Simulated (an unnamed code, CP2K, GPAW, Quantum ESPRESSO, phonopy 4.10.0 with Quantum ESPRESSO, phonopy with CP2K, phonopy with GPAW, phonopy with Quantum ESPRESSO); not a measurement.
# CdS (Fm-3m): zone-centre modes from displaced atoms

Aim: the zone-centre modes of CdS (Fm-3m) from the forces on displaced atoms, in more than one program.

Calculated with Quantum ESPRESSO 7.5; DFT LDA, scalar-relativistic, plane waves, JTH PAW pseudopotentials (first level).

## (1) Set-up

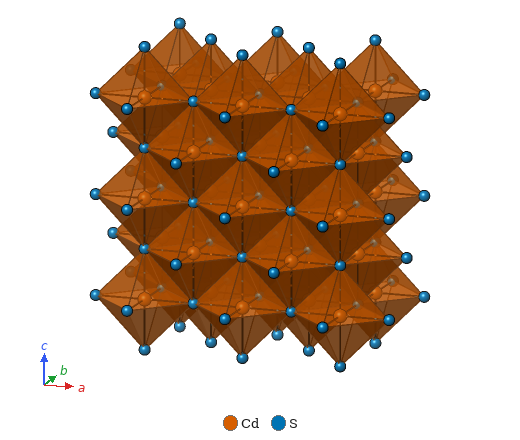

The starting structure, seen slightly off an axis (cadmium orange, sulfur blue). 2×1×2 cells are drawn. This picture shows the conventional cell, with its axes. Some periodic images of atoms are drawn too.

## (2) A probe with smearing

A cheap run with smearing and empty bands tells whether the crystal has a gap, which sets the smearing width and the k meshes later on.

This step: DFT LDA, scalar-relativistic, plane waves, PAW; PAW set soft_1 (unnamed code).

File input.yaml:

```yaml
crystal:
  lattice:
    - [-2.753244, 0.0, 2.753244]
    - [0.0, 2.753244, 2.753244]
    - [-2.753244, 2.753244, 0.0]
  atoms:
    - { symbol: Cd, position: [0.0, 0.0, 0.0] }
    - { symbol: S, position: [0.5, 0.5, 0.5] }
kpoints:
  mp_grid: { grid: [6, 6, 6] }
hamiltonian:
  xc: lda
  pseudopotentials: { kind: paw, paw: { folder: soft_1 }, xc_functional: pbe }
scf:
  occupations: { method: gaussian, width: 0.1 }
output:
  forces: true
  stress: true
  eigenvalues: true
```

Started as:

```sh
$ dft run input.yaml --threads 4 --pin off --max-ram 9216MiB --backend cpu --events-out ev --progress --plain --runs-dir out
```

Numbers of over 12 decimals in the logs are rounded to 6 here.

The program printed:

```text
Engine: dft, aarch64-unknown-linux-gnu
Pseudopotentials: kind: paw
Pseudopotential: Cd, paw, valence charge 20, recommended cutoff 420 eV (normal), soft_1/Cd.paw
Pseudopotential: S, paw, valence charge 6, recommended cutoff 420 eV (normal), soft_1/S.paw
Functional definition: SPW92
  exchange = slater_x
  correlation = pw_c
Crystal: 2 atoms, lattice volume = 41.741 Å³
Basis set: ecut = 420 eV, 869 PW (Γ)
Bands: 17, of which v1, the nominal top of the filled ones, is band 13 counted from 1 (12 counted from 0)
Symmetry: 48 space group operations
Space group: Fm-3m (ITA 225), of the structure as read, at distance tolerance 3.5e-5 Å
k-points: 16 of 216
Non-local potential: Cd, projectors of the file, l = 0: 3, l = 1: 2, l = 2: 2, l = 3: 1
Non-local potential: S, projectors of the file, l = 0: 2, l = 1: 2, l = 2: 1
PAW form: soft (Blöchl's): semilocal exchange-correlation on the pseudo side does not see the compensation charge
[...]
E_ewald      = -2955.687317
  E_core_change = 0.919767  (= ΣΔE_core)
  E_smearing   = -0.003161  (= −TS)
  E_closure    = -0.000000  (closes the sum)
  Σ components = -8988.466538   (vs F -8988.466538, Δ=0.00e0)
--- Forces (eV/Å), atoms counted from 1 ---
  atom   1  Cd     0.00000000     0.00000000     0.00000000
  atom   2  S     -0.00000000    -0.00000000     0.00000000
  max |Σ_I F_I| component: 4.90e-30 eV/Å
--- Stress (GPa, compression-positive) ---
       -6.821828      -0.000000       0.000000
       -0.000000      -6.821828      -0.000000
       -0.000000      -0.000000      -6.821828
  P = ⅓ Tr σ = -6.8218 GPa (-68.218 kbar)
--- Band table (eV; the first three rows and the last of 16) ---
  k-point 0: bands = [... 9 lower, 1.5221, 8.3604, 8.3604, 8.3604, 9.6785, 18.2008, 18.2008, 18.2008]
  k-point 1: bands = [... 9 lower, 1.5704, 6.6338, 8.5261, 8.5261, 11.3728, 16.4312, 17.3421, 17.3421]
  k-point 2: bands = [... 9 lower, 1.6704, 4.9108, 8.8896, 8.8896, 12.4850, 15.4253, 15.5312, 15.5312]
  k-point 15: bands = [... 9 lower, 2.2899, 5.4311, 6.3148, 6.4507, 11.2822, 15.7665, 16.7610, 17.4746]
[key lines of the parts left out:]
SCF converged after 6 iterations
Free energy (F): -8988.466538 eV
Fermi energy:    9.153160 eV
```

Wall time 0.31 s (4 threads of Arm Neoverse V2, shared host); peak memory 0.34 GiB.

Numbers from this step:

```
pressure          : -6.822 GPa
volume per atom   : 20.87 Å³
gap on the k-mesh : 0 eV
```

No gap opens on this mesh, so smearing is kept; the start stands at -6.8 GPa.

## (3) The level's own cell, Quantum ESPRESSO LDA

A level has its own equilibrium cell, which is sought here; levels that aren't relaxed below take the first one's cell. Plane waves with JTH PAW potentials: the basis doesn't move with the atoms and converges with the cutoff.

This step: DFT LDA, scalar-relativistic, plane waves, JTH PAW pseudopotentials (Quantum ESPRESSO 7.5).

File relax.py:

```python
import os
import numpy as np
from ase.io import read, write
from ase.calculators.espresso import Espresso, EspressoProfile
from ase.constraints import FixSymmetry
from ase.optimize import BFGS
from ase.filters import FrechetCellFilter

def calculator(label):
    return Espresso(profile=EspressoProfile(command='mpirun -n 4 pw.x -nk 4', pseudo_dir=os.path.abspath('pseudo')), directory=label,
                    pseudopotentials={'Cd': 'Cd.upf', 'S': 'S.upf'}, kpts=(14, 14, 14),
                    input_data=dict(ecutwfc=54.0, ecutrho=270.0, occupations='smearing', smearing='fd', degauss=0.00735, conv_thr=1e-10,
                                    mixing_beta=0.7, electron_maxstep=200, tprnfor=True, tstress=True, disk_io='none'))

atoms = read('POSCAR')
atoms.set_constraint(FixSymmetry(atoms, symprec=1e-3))
atoms.calc = calculator('relax')
opt = BFGS(FrechetCellFilter(atoms), trajectory='relax.traj')
if not opt.run(fmax=0.002, steps=80):
    raise RuntimeError('relaxation not converged')
print('cell', atoms.cell.cellpar().round(4), 'volume per atom', round(atoms.get_volume() / len(atoms), 4))
```

File POSCAR:

```
Cd S 
 1.0000000000000000
    -2.7532440000000000    0.0000000000000000    2.7532440000000000
     0.0000000000000000    2.7532440000000000    2.7532440000000000
    -2.7532440000000000    2.7532440000000000    0.0000000000000000
 Cd  S  
   1   1
Direct
 -0.0000000000000000  0.0000000000000000 -0.0000000000000000
  0.5000000000000000  0.5000000000000000  0.5000000000000000
```

Started as:

```sh
$ python relax.py
```

The program printed:

```text
[clock times left out]
Step          Energy          fmax
BFGS:    0    -5927.208313        0.919760
BFGS:    1    -5927.239901        0.747951
BFGS:    2    -5927.290745        0.124171
BFGS:    3    -5927.292890        0.012847
BFGS:    4    -5927.292833        0.000192
cell [ 3.773  3.773  3.773 60.    60.    60.   ] volume per atom 18.9898
```

Step by step:

```csv
step,energy less that of the first step (eV),volume (Å³)
1,0.0000,41.74
2,-0.0316,40.93
3,-0.0824,37.56
4,-0.0846,38.02
5,-0.0845,37.98
```

```csv
"conventional cell, symmetrised",before,after,change
a (Å),5.506,5.336,-3.1 %
b (Å),5.506,5.336,-3.1 %
c (Å),5.506,5.336,-3.1 %
volume (Å³/atom),20.87,18.99,-9.0 %
```

Final coordinates:

```
CELL_PARAMETERS angstrom
-2.66792 0.00000 2.66792
0.00000 2.66792 2.66792
-2.66792 2.66792 0.00000
ATOMIC_POSITIONS crystal
Cd 0.00000 0.00000 0.00000
S 0.50000 0.50000 0.50000
```

Worked out from the results:

```
volume per atom : 18.99 Å³
```

The cutoff is raised for this step, since the stress converges more slowly than the forces and a low one would shrink the cell.

## (4) Forces on displaced atoms, Quantum ESPRESSO LDA (own cell)

At the zone centre all cells move alike, so single atoms of the unit cell are moved, by 0.03 Å along the few directions that symmetry leaves unlike.

File forces.py:

```python
import os
import numpy as np
from ase.io import read, write
from ase.calculators.espresso import Espresso, EspressoProfile
from glob import glob

def calculator(label):
    return Espresso(profile=EspressoProfile(command='mpirun -n 4 pw.x -nk 4', pseudo_dir=os.path.abspath('pseudo')), directory=label,
                    pseudopotentials={'Cd': 'Cd.upf', 'S': 'S.upf'}, kpts=(14, 14, 14),
                    input_data=dict(ecutwfc=40.0, ecutrho=200.0, occupations='smearing', smearing='fd', degauss=0.00735, conv_thr=1e-10,
                                    mixing_beta=0.7, electron_maxstep=200, tprnfor=True, tstress=False, disk_io='none'))

forces = []
for name in sorted(glob('POSCAR-*')):
    atoms = read(name, format='vasp')
    atoms.calc = calculator(name.replace('POSCAR', 'disp'))
    forces.append(atoms.get_forces())
    print(name, 'energy', round(atoms.get_potential_energy(), 6), 'eV  largest force', round(float(abs(forces[-1]).max()), 5), 'eV/A', flush=True)
np.save('forces.npy', np.array(forces))
```

File POSCAR:

```
Cd S 
 1.0000000000000000
    -2.6679221000000002    0.0000000000000000    2.6679221000000002
     0.0000000000000000    2.6679221000000006    2.6679221000000002
    -2.6679221000000002    2.6679221000000011    0.0000000000000000
 Cd  S  
   1   1
Direct
 -0.0000000000000000  0.0000000000000000 -0.0000000000000000
  0.5000000000000000  0.5000000000000001  0.5000000000000000
```

File displace.py:

```python
import phonopy
from phonopy.interface.calculator import read_crystal_structure, write_supercells_with_displacements

cell, info = read_crystal_structure('POSCAR', interface_mode='vasp')
ph = phonopy.Phonopy(cell, supercell_matrix=[1, 1, 1], primitive_matrix='P')
ph.generate_displacements(distance=0.03)
write_supercells_with_displacements('vasp', ph.supercell, ph.supercells_with_displacements)
ph.save('phonopy_disp.yaml')
print(len(ph.supercells_with_displacements), 'displaced supercells of', len(ph.supercell), 'atoms')
```

Started as:

```sh
$ python displace.py
$ python forces.py
```

The program printed:

```text
POSCAR-001 energy -5927.276925 eV  largest force 0.0473 eV/A
POSCAR-002 energy -5927.276925 eV  largest force 0.04732 eV/A
```

The largest force component is 0.047 eV/Å. The forces are taken at 40 Ry, well under the cutoff of the relaxation, so they carry a larger basis error.

## (5) Force constants by phonopy, Quantum ESPRESSO LDA (own cell)

Forces over shifts give the constants, symmetry fills in the rest, and the drift of the forces is removed so that the acoustic modes vanish at Γ.

File phonons.py:

```python
import numpy as np
import phonopy

ph = phonopy.load('phonopy_disp.yaml', produce_fc=False, is_nac=False)
f = np.load('forces.npy')
ph.forces = f - f.mean(axis=1, keepdims=True)
ph.produce_force_constants()
ph.symmetrize_force_constants()
ph.run_qpoints([[0, 0, 0]])
print('THz', np.round(ph.qpoints.frequencies[0], 3))
ph.set_irreps([0, 0, 0], degeneracy_tolerance=0.05)
ph.show_irreps()
```

Started as:

```sh
$ python phonons.py
```

The program printed:

```text
THz [0.    0.    0.    4.674 4.674 4.674]

-------------------------------
  Irreducible representations
-------------------------------
q-point: [0. 0. 0.]
Point group: m-3m
Point group at q-point: m-3m

Original rotation matrices:

     1         2         3         4         5         6
 --------  --------  --------  --------  --------  --------
  1  0  0  -1  0  0   1  1  1  -1 -1 -1   0  1  0   0 -1  0
  0  1  0   0 -1  0   0  0 -1   0  0  1   1  0  0  -1  0  0
  0  0  1   0  0 -1  -1  0  0   1  0  0  -1 -1 -1   1  1  1

     7         8         9        10        11        12
 --------  --------  --------  --------  --------  --------
  0  0 -1   0  0  1   0  0  1   0  0 -1  -1  0  0   1  0  0
  1  1  1  -1 -1 -1  -1 -1 -1   1  1  1   0 -1  0   0  1  0
  0 -1  0   0  1  0   1  0  0  -1  0  0   1  1  1  -1 -1 -1

    13        14        15        16        17        18
 --------  --------  --------  --------  --------  --------
 -1 -1 -1   1  1  1   0 -1  0   0  1  0   0  0  1   0  0 -1
  0  0  1   0  0 -1  -1  0  0   1  0  0   0  1  0   0 -1  0
  0  1  0   0 -1  0   0  0 -1   0  0  1  -1 -1 -1   1  1  1

    19        20        21        22        23        24
 --------  --------  --------  --------  --------  --------
 -1  0  0   1  0  0  -1 -1 -1   1  1  1   0 -1  0   0  1  0
  0  0 -1   0  0  1   1  0  0  -1  0  0   1  1  1  -1 -1 -1
  0 -1  0   0  1  0   0  0  1   0  0 -1  -1  0  0   1  0  0

    25        26        27        28        29        30
 --------  --------  --------  --------  --------  --------
  1  0  0  -1  0  0   1  1  1  -1 -1 -1   0  1  0   0 -1  0
 -1 -1 -1   1  1  1   0 -1  0   0  1  0   0  0  1   0  0 -1
  0  1  0   0 -1  0   0  0 -1   0  0  1   1  0  0  -1  0  0

    31        32        33        34        35        36
 --------  --------  --------  --------  --------  --------
  0  0 -1   0  0  1  -1 -1 -1   1  1  1   0 -1  0   0  1  0
[...]
37        38        39        40        41        42
 --------  --------  --------  --------  --------  --------
[...]
43        44        45        46        47        48
 --------  --------  --------  --------  --------  --------
[...]
Transformation matrix:

-0.500  0.000 -0.500
 0.000  0.500  0.500
 0.500  0.500  0.000

Rotation matrices after transformation matrix:

     E         i        C4        S4       C4^2       sgh
 --------  --------  --------  --------  --------  --------
[...]
C4        S4       C4^2       sgh       C2        sgd
 --------  --------  --------  --------  --------  --------
[...]
C4^2       sgh       C2        sgd       C3        S6
 --------  --------  --------  --------  --------  --------
[...]
C2        sgd       C3        S6        C4        S4
 --------  --------  --------  --------  --------  --------
[...]
C3        S6        C2        sgd       C3        S6
 --------  --------  --------  --------  --------  --------
[...]
C4        S4        C3        S6        C4        S4
 --------  --------  --------  --------  --------  --------
[...]
0  1  0   0 -1  0   0  0  1   0  0 -1   0  0  1   0  0 -1
  1  0  0  -1  0  0   1  0  0  -1  0  0   0 -1  0   0  1  0

    C3        S6        C2        sgd       C3        S6
 --------  --------  --------  --------  --------  --------
  0 -1  0   0  1  0  -1  0  0   1  0  0   0 -1  0   0  1  0
  0  0  1   0  0 -1   0  0  1   0  0 -1   0  0 -1   0  0  1
 -1  0  0   1  0  0   0  1  0   0 -1  0   1  0  0  -1  0  0

    C2        sgd       C3        S6        C4        S4
 --------  --------  --------  --------  --------  --------
 -1  0  0   1  0  0   0  1  0   0 -1  0   1  0  0  -1  0  0
  0  0 -1   0  0  1   0  0 -1   0  0  1   0  0 -1   0  0  1
  0 -1  0   0  1  0  -1  0  0   1  0  0   0  1  0   0 -1  0

Character table:

  1 (  -0.000): T1u
    ( 3,   0.0) ( 3, 180.0) ( 1,   0.0) ( 1, 180.0) ( 1, 180.0) ( 1,   0.0)
    ( 1,   0.0) ( 1, 180.0) ( 1, 180.0) ( 1,   0.0) ( 1, 180.0) ( 1,   0.0)
    ( 1, 180.0) ( 1,   0.0) ( 1, 180.0) ( 1,   0.0) ( 0,   0.0) ( 0,   0.0)
    ( 1, 180.0) ( 1,   0.0) ( 0,   0.0) ( 0,   0.0) ( 1,   0.0) ( 1, 180.0)
    ( 0,   0.0) ( 0,   0.0) ( 1, 180.0) ( 1,   0.0) ( 0,   0.0) ( 0,   0.0)
    ( 1,   0.0) ( 1, 180.0) ( 0,   0.0) ( 0,   0.0) ( 1,   0.0) ( 1, 180.0)
    ( 0,   0.0) ( 0,   0.0) ( 1, 180.0) ( 1,   0.0) ( 0,   0.0) ( 0,   0.0)
    ( 1, 180.0) ( 1,   0.0) ( 0,   0.0) ( 0,   0.0) ( 1,   0.0) ( 1, 180.0)

  4 (   4.674): T1u
    ( 3,   0.0) ( 3, 180.0) ( 1,   0.0) ( 1, 180.0) ( 1, 180.0) ( 1,   0.0)
    ( 1,   0.0) ( 1, 180.0) ( 1, 180.0) ( 1,   0.0) ( 1, 180.0) ( 1,   0.0)
    ( 1, 180.0) ( 1,   0.0) ( 1, 180.0) ( 1,   0.0) ( 0,   0.0) ( 0,   0.0)
    ( 1, 180.0) ( 1,   0.0) ( 0,   0.0) ( 0,   0.0) ( 1,   0.0) ( 1, 180.0)
    ( 0,   0.0) ( 0,   0.0) ( 1, 180.0) ( 1,   0.0) ( 0,   0.0) ( 0,   0.0)
    ( 1,   0.0) ( 1, 180.0) ( 0,   0.0) ( 0,   0.0) ( 1,   0.0) ( 1, 180.0)
    ( 0,   0.0) ( 0,   0.0) ( 1, 180.0) ( 1,   0.0) ( 0,   0.0) ( 0,   0.0)
    ( 1, 180.0) ( 1,   0.0) ( 0,   0.0) ( 0,   0.0) ( 1,   0.0) ( 1, 180.0)
```

Worked out from the results:

* highest optical zone-centre mode (no LO-TO term): 155.9 cm⁻¹
* lowest optical zone-centre mode: 155.9 cm⁻¹

No LO-TO term; unit eigenvectors of the mass-weighted matrix. The modes at Γ (shares of kinetic energy by element, %):

```
mode  frequency (cm⁻¹)  symmetry  Cd %  S %
   1               0.0       T1u    78   22
   2               0.0       T1u    78   22
   3               0.0       T1u    78   22
   4             155.9       T1u    22   78
   5             155.9       T1u    22   78
   6             155.9       T1u    22   78
```

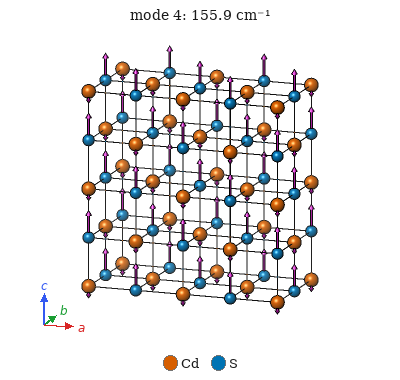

Displacement patterns of mode 4 at Γ; arrows are exaggerated. 2×1×2 conventional cells are drawn. Some periodic images of atoms are drawn too.

The lowest optical mode at Γ lies at 156 cm⁻¹.

## (6) The level's own cell, GPAW LDA

A level has its own equilibrium cell, which is sought here; levels that aren't relaxed below take the first one's cell. Plane waves don't move with the atoms and converge with the cutoff; the PAW setups add fixed atomic parts.

This step: DFT LDA, scalar-relativistic, plane waves, GPAW PAW setups (GPAW 26.7.0).

File relax.py:

```python
import os
import numpy as np
from ase.io import read, write
from gpaw import GPAW, PW, FermiDirac
from ase.constraints import FixSymmetry
from ase.optimize import BFGS
from ase.filters import FrechetCellFilter

def calculator(label):
    return GPAW(mode=PW(650), xc='LDA', kpts={'size': (14, 14, 14), 'gamma': True}, occupations=FermiDirac(0.1),
                convergence={'forces': 1e-4, 'density': 1e-7}, maxiter=200, txt=label + '.txt')

atoms = read('POSCAR')
atoms.set_constraint(FixSymmetry(atoms, symprec=1e-3))
atoms.calc = calculator('relax')
opt = BFGS(FrechetCellFilter(atoms), trajectory='relax.traj')
if not opt.run(fmax=0.002, steps=80):
    raise RuntimeError('relaxation not converged')
print('cell', atoms.cell.cellpar().round(4), 'volume per atom', round(atoms.get_volume() / len(atoms), 4))
```

POSCAR is that of step 4.

Started as:

```sh
$ mpirun -n 4 gpaw python relax.py
```

The program printed:

```text
[clock times left out]
Step          Energy          fmax
BFGS:    0       -7.482358        0.002320
BFGS:    1       -7.482356        0.001775
cell [ 3.7729  3.7729  3.7729 60.     60.     60.    ] volume per atom 18.9888
cell [ 3.7729  3.7729  3.7729 60.     60.     60.    ] volume per atom 18.9888
cell [ 3.7729  3.7729  3.7729 60.     60.     60.    ] volume per atom 18.9888
cell [ 3.7729  3.7729  3.7729 60.     60.     60.    ] volume per atom 18.9888
```

Little changed from the start: no atom moved by 0.005 Å and no cell edge by 0.1 %.

Its volume is that of the first level within 0.05 %. The cutoff is raised for this step, since the stress converges more slowly than the forces and a low one would shrink the cell.

## (7) Displaced cells, GPAW LDA (own cell)

File forces.py:

```python
import os
import numpy as np
from ase.io import read, write
from gpaw import GPAW, PW, FermiDirac
from glob import glob
from ase.parallel import parprint, world

def calculator(label):
    return GPAW(mode=PW(500), xc='LDA', kpts={'size': (14, 14, 14), 'gamma': True}, occupations=FermiDirac(0.1),
                convergence={'forces': 1e-4, 'density': 1e-7}, maxiter=200, txt=label + '.txt')

forces = []
for name in sorted(glob('POSCAR-*')):
    atoms = read(name, format='vasp')
    atoms.calc = calculator(name.replace('POSCAR', 'disp'))
    forces.append(atoms.get_forces())
    parprint(name, 'energy', round(atoms.get_potential_energy(), 6), 'eV  largest force', round(float(abs(forces[-1]).max()), 5), 'eV/A', flush=True)
if world.rank == 0:
    np.save('forces.npy', np.array(forces))
```

File POSCAR:

```
Cd S 
 1.0000000000000000
    -2.6678779000000001    0.0000000000000000    2.6678779000000006
     0.0000000000000000    2.6678779000000019    2.6678779000000006
    -2.6678779000000001    2.6678779000000010    0.0000000000000000
 Cd  S  
   1   1
Direct
  0.0000000000000000  0.0000000000000000 -0.0000000000000000
  0.4999999999999999  0.5000000000000001  0.4999999999999999
```

displace.py is that of step 4.

Started as:

```sh
$ python displace.py
$ mpirun -n 4 gpaw python forces.py
```

The program printed:

```text
POSCAR-001 energy -7.464446 eV  largest force 0.04596 eV/A
POSCAR-002 energy -7.464446 eV  largest force 0.04596 eV/A
```

Worked out from the results:

- net force left over, by displaced cell: 0, 0 eV/Å

The largest force component is 0.046 eV/Å.

(Continued in part 2 of 2.)

[Host names and launcher messages were left out of these logs when they were recorded.]

[Logs are printed without paths, hosts, clocks, repeated set-up lines and the standing remarks that a program may print on its own settings, such as how far it seeks lower states.]

[Hosts, paths, dates, database ids (printed as entryN), source tags and the programs' standing remarks are cut or masked in the printed files.]
